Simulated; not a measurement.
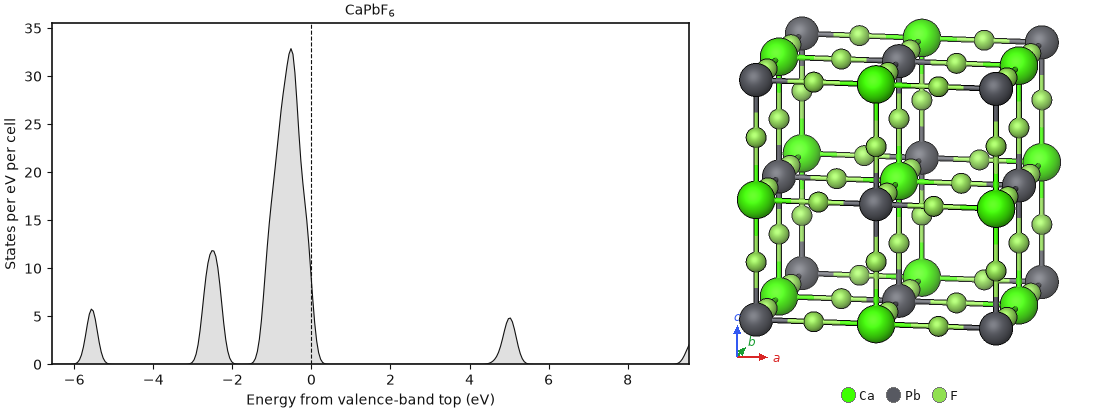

What does this figure show?

Density of states of CaPbF₆, space group Fm-3m (No. 225), 8 atoms in the cell, beside the structure. Method: DFT, r2SCAN+rVV10, plane waves, PAW, no spin polarisation, 6×6×6 k mesh, 500 eV cutoff. Energies are counted from the top of the valence band. The curve is built from the levels of the k mesh with Gaussians 0.3 eV wide, which also blur the band edges.

There is a gap; over the k points computed it is 4.55 eV (direct among those points). The upper group of valence states starts about 1.2 eV under the valence-band top, with a gap beneath it; it holds about 28 electrons a cell. Within the window shown, the tallest peak of the filled states lies 0.5 eV under the valence-band top, at about 33 states per eV and cell.

Spin-orbit coupling is left out, which matters for Pb.

The r2SCAN+rVV10 single point behind this (8 atoms in its input) took 7.4 s of wall time on 4 threads of Arm Neoverse V2. The host was shared, so the time is rough. The program was a development build.
